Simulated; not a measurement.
# Al3Si3N: what a guessed cell relaxes into

Where does this trial cell of Al3Si3N go when cell and atoms are let free?

Program: an electronic-structure code. Level of theory: DFT PBE, scalar-relativistic, plane waves, PAW. These are calculated values, not measurements.

## 1. The system as given

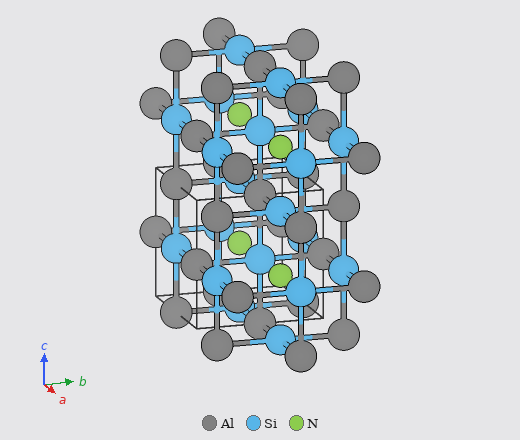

The starting structure, seen slightly off an axis (aluminium grey, silicon blue, nitrogen green). 2×1×2 cells are drawn. Atoms on the faces are drawn again on the opposite ones.

Coordinates:

```xyz
7
Lattice="4.3650 0.0000 0.0000 0.0000 4.3650 0.0000 0.0000 0.0000 4.3650" Properties=species:S:1:pos:R:3 pbc="T T T"
Al    0.0000    2.1825    0.0000
Al    0.0000    0.0000    2.1825
Al    2.1825    0.0000    0.0000
Si    2.1825    0.0000    2.1825
Si    2.1825    2.1825    0.0000
Si    0.0000    2.1825    2.1825
N     2.1825    2.1825    2.1825
```

A structure generator made this guess: species swapped into a database cell of Mg3NF3 (Pm-3m, No. 221), with Si on the Mg sites and Al on the F sites. Lengths come from tabulated atomic sizes and are only a guess.

## 2. Probe: one point on a coarse mesh

input.yaml reads:

```yaml
crystal:
  lattice:
    - [4.36496245, 0.0, 0.0]
    - [0.0, 4.36496245, 0.0]
    - [0.0, 0.0, 4.36496245]
  atoms:
    - { symbol: Al, position: [0.0, 0.5, 0.0] }
    - { symbol: Al, position: [0.0, 0.0, 0.5] }
    - { symbol: Al, position: [0.5, 0.0, 0.0] }
    - { symbol: Si, position: [0.5, 0.0, 0.5] }
    - { symbol: Si, position: [0.5, 0.5, 0.0] }
    - { symbol: Si, position: [0.0, 0.5, 0.5] }
    - { symbol: "N", position: [0.5, 0.5, 0.5] }
basis:
  ecutwfc: 420
kpoints:
  mp_grid: { grid: [4, 4, 4] }
hamiltonian:
  xc: pbe
scf:
  occupations: { method: gaussian, width: 0.1 }
  lower_state_search: "off"
output:
  forces: true
  stress: true
  eigenvalues: true
```

Command:

```
dft run input.yaml --threads 1 --pin off --max-ram 2048MiB --backend cpu --events-out ev --progress --plain --runs-dir out
```

What it wrote, cut to the lines that bear on the results:

```text
[...]
SCF converged after 7 iterations
Free energy (F): -3895.371045 eV
[...]
E sigma→0 (E₀):  -3895.366286 eV
Entropy (-TS):   -0.009518 eV (-1.360 meV/atom)
Fermi energy:    10.919407 eV
[...]
--- Forces (eV/Å), atoms counted from 1 ---
  atom   1  Al     0.00000000    -0.00000000     0.00000000
  atom   2  Al    -0.00000000     0.00000000     0.00000000
  atom   3  Al     0.00000000    -0.00000000     0.00000000
  atom   4  Si     0.00000000     0.00000000    -0.00000000
  atom   5  Si    -0.00000000    -0.00000000     0.00000000
  atom   6  Si     0.00000000     0.00000000     0.00000000
  atom   7  N      0.00000000     0.00000000     0.00000000
[...]
--- Stress (GPa, compression-positive) ---
       58.092453       0.000000       0.000000
        0.000000      58.092453       0.000000
        0.000000       0.000000      58.092453
  P = ⅓ Tr σ = 58.0925 GPa (580.925 kbar)
--- Band table (eV; the first three rows and the last of 10) ---
  k-point 0: bands = ["-5.3722", "0.5843", "3.4037", "3.4037", "3.5395", "3.5395", "3.5395", "9.0598", "9.0598", "9.0598", "9.2918", "9.2918", "9.2918", "11.3175", "12.9780", "12.9780", "12.9780", "13.3193", "13.3193"]
[...]
```

Wall time 1.4 s (1 thread of Arm Neoverse V1, shared host); peak memory 0.3 GiB.

The probe gives pressure 58.1 GPa, largest force 0.00 eV/Å, gap on this mesh none (metal). A guess like this is first relaxed loosely on the coarse mesh.

## 3. Spin check on a coarse mesh

input.yaml, as its differences from that of step 2:

```diff
@@ -12,3 +12,3 @@
     - { symbol: Si, position: [0.0, 0.5, 0.5] }
-    - { symbol: "N", position: [0.5, 0.5, 0.5] }
+    - { symbol: "N", position: [0.5, 0.5, 0.5], spin: 1.0 }
 basis:
@@ -26 +26,4 @@
   eigenvalues: true
+  populations: true
+magnetization:
+  spin_polarized: true
```

Command:

```
dft run input.yaml --threads 1 --pin off --max-ram 2048MiB --backend cpu --events-out ev --progress --plain --runs-dir out
```

What it wrote, cut to the lines that bear on the results:

```text
[...]
SCF converged after 15 iterations
Magnetization: 0.0000 μB (13.0000 up, 13.0000 down)
Absolute magnetization: 0.0000 μB (∫|ρ↑−ρ↓|, with the PAW one-centre terms)
Spin contamination: 0.0000 ħ² per cell (⟨S²⟩ above its minimum at these occupations)
[...]
Free energy (F): -3895.371045 eV
[...]
E sigma→0 (E₀):  -3895.366286 eV
Entropy (-TS):   -0.009518 eV (-1.360 meV/atom)
Fermi energy:    10.919405 eV
[...]
--- Löwdin populations: 7 sites ---
  site symbol       q [e]    m [muB]
     0     Al      2.7633    -0.0000
     1     Al      2.7633    -0.0000
     2     Al      2.7633    -0.0000
     3     Si      3.8333     0.0000
     4     Si      3.8333     0.0000
     5     Si      3.8333     0.0000
     6      N      5.8322    -0.0000
  spilling = 0.014536 (of n_electrons = 26.000000)
```

It took 4.8 s on 1 thread of Arm Neoverse V1, shared host; peak memory 0.32 GiB.

By site:

```csv
atom,Löwdin electrons
Al1,2.76
Al2,2.76
Al3,2.76
Si4,3.83
Si5,3.83
Si6,3.83
N7,5.83
```

The Löwdin counts miss 0.38 of the 26 electrons, which the atomic orbitals do not span, so they are no charges.

The same cell is solved with trial moments on N. The largest site moment that stays is 0.00 μB and the cell's total 0.00 μB. The workflow keeps spin only above 0.25 μB on a site, so the next run goes without spin.

[end of part 1 of 3]
